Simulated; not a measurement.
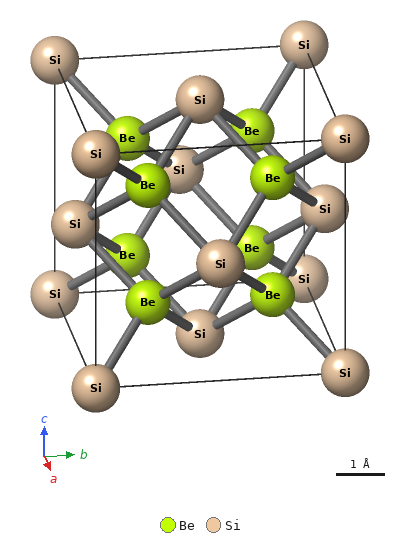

**Figure 1.** The structure as given in the input (ball-and-stick view of the cell 4 times as large as that of the calculation, set on its symmetry axes, seen at an oblique angle). Near neighbours in the crystal (not all of them lie inside the picture): Be has 4 Si at 2.29 Å; Si has 8 Be at 2.29 Å.

## Single-point calculation, with input and output: Be$_{2}$Si

- system: Be$_{2}$Si (3 atoms in the cell)
- method: DFT PBE, scalar-relativistic, plane waves, PAW, no spin polarisation

The structure derives from a Materials Project entry. It belongs to a series of runs on one base structure; here: input drawn at random.

The input:
```yaml
crystal:
  lattice:
    - [0.0, 2.64, 2.64]
    - [2.64, 0.0, 2.64]
    - [2.64, 2.64, 0.0]
  atoms:
    - { symbol: Be, position: [0.75, 0.75, 0.75] }
    - { symbol: Be, position: [0.25, 0.25, 0.25] }
    - { symbol: Si, position: [0.0, 0.0, 0.0] }
basis:
  ecutwfc: 420
kpoints:
  mp_grid: { grid: [8, 8, 8] }
hamiltonian:
  xc: pbe
scf:
  occupations: { method: gaussian, width: 0.1 }
  max_iter: 30
  convergence: { dr2_threshold: "1e-6 eV" }
output:
  forces: true
  stress: true
  eigenvalues: true
```

Launch command:
```bash
dft run input.yaml --threads 1 --pin off --max-ram 1331MiB --backend cpu --events-out ev --progress --plain --runs-dir out
```

What the program printed:
```
Warning: scf.convergence.dr2_threshold = 1e-6 eV is looser than this run's default, which is 1e-7 eV or tighter. The error in the forces grows as the threshold's square root, so leave the key out unless less accurate forces are enough
Warning: output.stress: scf.convergence.dr2_threshold = 1e-6 eV is looser than the 3e-10 eV advised for a printed stress (1e-10 eV for each atom of the cell: 3). What an SCF threshold leaves in a stress goes as its square root, and in the free energy as the threshold itself, and one threshold admits the most on a small cell: of the crystals measured, under no hybrid functional and no lock of the moments, on runs that ended without the residual-converged pass, on stresses that held no estimate of that error, the worst erred by over 100 MPa in a component at 1e-7 eV an atom and by under 5 at 1e-10. Set scf.convergence.dr2_threshold to 3e-10 eV or tighter. The threshold is an SCF's pass mark: one that does not reach it within its budget of iterations ends unconverged, or closes short of it on a stop that the run arms, and scf.convergence.dr2_threshold's page says what that costs each kind of run
Engine: dft, x86_64-unknown-linux-gnu
Pseudopotentials: kind: paw
Pseudopotential: Be, paw, valence charge 2, recommended cutoff 420 eV (normal), Be.paw
Pseudopotential: Si, paw, valence charge 4, recommended cutoff 420 eV (normal), Si.paw
Functional definition: PBE
  parameter kappa = 0.804
  parameter beta = 0.06672455060314922
  exchange = pbe_x(kappa = kappa, mu = beta*pi^2/3)
  correlation = pbe_c(beta = beta)
Crystal: 3 atoms, lattice volume = 36.799 Å³
Basis set: ecut = 420 eV, 725 PW (Γ), exchange–correlation on 50×50×50 points (8 copies of the dense FFT grid, shifted against one another)
Bands: 8, of which v1, the nominal top of the filled ones, is band 4 counted from 1 (3 counted from 0)
Symmetry: 48 space group operations
Space group: Fm-3m (ITA 225), of the structure as read, at distance tolerance 3.3e-5 Å
k-points: 29 of 512
Non-local potential: Be, projectors of the file, l = 0: 2, l = 1: 2, l = 2: 1
Non-local potential: Si, projectors of the file, l = 0: 2, l = 1: 2, l = 2: 2
PAW form: soft (Blöchl's): semilocal exchange-correlation on the pseudo side does not see the compensation charge
PAW one-centre angular grid: Be, 110 points (default); XC on 64 Gauss nodes
PAW one-centre angular grid: Si, 110 points (default); XC on 64 Gauss nodes
Initial density: superposition of atomic densities (neutral atoms: chi_scale 0, normalization atom), corrected by the library's trained network
Initial wavefunctions: pseudopotential atomic-orbital guess
Functional: x = pbe(κ = 0.804, μ = 0.2195149727645171), c = pbe(β = 0.06672455060314922)
SCF iter   1: F=—  HF=-820.623055 eV  |F-HF|=—  |Δ(HF+E_count)|=         —  Δρ=1.27e-3  dr2=9.65e-4  ethr=1.77e-3  ⟨swp⟩=5.4  Hψ=1907  notcnv=0
preconditioner: auto → none  [insulator: Δε(μ)=0.204 eV  Ē_g=8.953 eV  σ=0.100 eV  W_gap=0.64  n_scr=8 (ndim 8)  ℏωp=17.3 eV  f_vac=0.000  D(μ)=0.47/eV (n_scr^D=0)  ε∞_Penn≈4.7]
SCF iter   2: F=—  HF=-820.623446 eV  |F-HF|=—  |Δ(HF+E_count)|=   3.92e-4  Δρ=5.77e-4  dr2=1.60e-4  ethr=1.21e-5  ⟨swp⟩=2.4  Hψ=578  notcnv=0
SCF iter   3: F=—  HF=-820.623661 eV  |F-HF|=—  |Δ(HF+E_count)|=   2.14e-4  Δρ=1.25e-4  dr2=6.62e-6  ethr=2.01e-6  ⟨swp⟩=2.4  Hψ=339  notcnv=0
iter 4 did not close the SCF: its close was put off for the readings that it lacked (scf_convergence_deferred on its scf_iter line)
SCF iter   4: F=-820.623675 eV  HF=-820.623675 eV  |F-HF|=6.79e-8  |Δ(HF+E_count)|=   1.44e-5  Δρ=1.05e-5  dr2=2.53e-8  ethr=8.27e-8  ⟨swp⟩=2.0  Hψ=342  notcnv=0
iter 5 did not close the SCF: its close was put off for the readings that it lacked (scf_convergence_deferred on its scf_iter line)
SCF iter   5: F=-820.623675 eV  HF=-820.623675 eV  |F-HF|=3.48e-10  |Δ(HF+E_count)|=   8.48e-8  Δρ=1.26e-6  dr2=8.06e-10  ethr=3.16e-10  ⟨swp⟩=2.1  Hψ=347  notcnv=0
SCF iter   6: F=-820.623675 eV  HF=-820.623675 eV  |F-HF|=5.80e-12  |Δ(HF+E_count)|=  1.99e-10  Δρ=1.96e-7  dr2=1.14e-11  ethr=1.01e-11  ⟨swp⟩=1.0  Hψ=694  notcnv=0
SCF 1 converged in 6 iterations: F = -820.623675 eV  dr2 = 1.14e-11
  greatest PAW one-centre occupation: 0.625 electrons in one spin orbital (limit 2), on the Si atom at site 2 (counted from 0), in its partial waves of l = 0
```

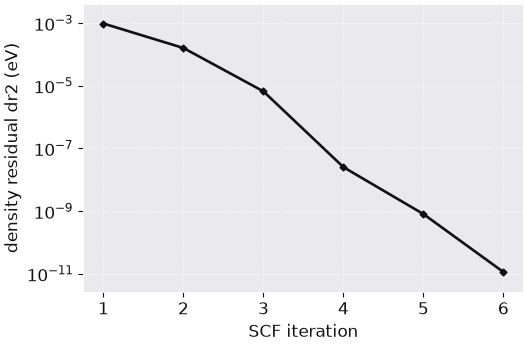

**Figure 2.** Convergence of the self-consistent field: density residual dr2 against the SCF iteration. The residual falls at every step.

```
SCF converged after 6 iterations
Free energy (F): -820.623675 eV
Harris-Foulkes:  -820.623675 eV  (|F-HF|=5.80e-12)
Internal energy: -820.621281 eV  (E = F + TS)
E sigma→0 (E₀):  -820.622478 eV
Entropy (-TS):   -0.002394 eV (-0.798 meV/atom)
Fermi energy:    7.409945 eV
--- Per-component energies (eV) ---
  E_band       = 16.225899
  E_kinetic    = 79.613275
  E_local      = -19.503091  (includes V_loc(G=0)·N_el)
  E_nonlocal   = 35.268045
  E_hartree    = 6.702131
  E_xc         = -93.731650
  E_vxc        = -87.116653  (∫ρ·V_xc dr)
  E_paw        = -632.043248  (= ΣΔE_a)
  E_vpaw       = -5.439949  (= ΣTr[D̂ρ^β])
  E_aug_tail   = 0.000005  (compensation charges beyond the density's cutoff)
  E_ewald      = -196.926748
  E_smearing   = -0.002394  (= −TS)
  E_closure    = 0.000000  (closes the sum)
  Σ components = -820.623675   (vs F -820.623675, Δ=0.00e0)
--- Forces (eV/Å), atoms counted from 1 ---
  atom   1  Be    -0.00000000    -0.00000000     0.00000000
  atom   2  Be     0.00000000    -0.00000000     0.00000000
  atom   3  Si    -0.00000000     0.00000000    -0.00000000
  max |Σ_I F_I| component: 9.25e-18 eV/Å
--- Stress (GPa, compression-positive) ---
        0.167415       0.000000      -0.000000
       -0.000000       0.167415       0.000000
        0.000000       0.000000       0.167415
  P = ⅓ Tr σ = 0.1674 GPa (1.674 kbar)
--- Band table (eV; the first three rows and the last of 29) ---
  k-point 0: bands = ["-4.6702", "7.7851", "7.7851", "7.7851", "8.1860", "8.1860", "8.1860", "13.4541"]
  k-point 1: bands = ["-4.4674", "5.6300", "7.0548", "7.0548", "8.9720", "8.9720", "9.4503", "13.6283"]
  k-point 2: bands = ["-3.8712", "3.2081", "6.4374", "6.4374", "9.2621", "9.2621", "9.8643", "13.6672"]
  k-point 28: bands = ["-1.0718", "1.8401", "1.8401", "2.3203", "10.6840", "10.6840", "11.9584", "12.3654"]
```

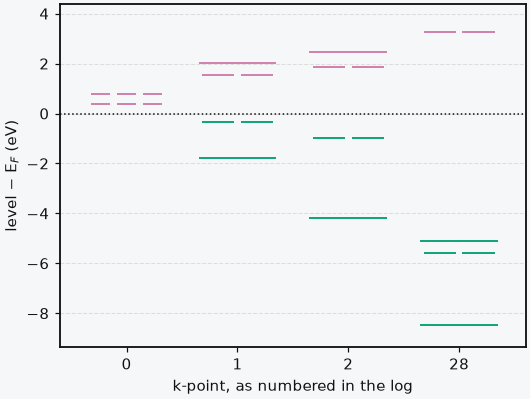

**Figure 3.** Kohn–Sham levels near the Fermi level (dotted) at the few k-points that the log prints; levels within 0.02 eV of each other stand side by side. The system is metallic on the full mesh.

Key numbers:

```json
{"quantity": "outcome", "value": "converged"}
{"quantity": "space group (tolerance 0.01 Å)", "value": "Fm-3m (225)"}
{"quantity": "electrons treated", "value": "8"}
{"quantity": "free energy", "value": "−820.6237 eV"}
{"quantity": "Fermi energy", "value": "7.410 eV"}
{"quantity": "gap on the k-point mesh", "value": "none (metallic)"}
{"quantity": "pressure", "value": "0.17 GPa"}
{"quantity": "largest force (length of the vector)", "value": "under 0.001 eV/Å"}
{"quantity": "hardware", "value": "1 thread of an x86-64 CPU, shared host"}
{"quantity": "wall time", "value": "1.9 s"}
{"quantity": "peak memory", "value": "0.29 GiB"}
```

Remarks:

The program warns: the SCF threshold is loose for the printed forces; the SCF threshold is looser than advised for the printed stress.
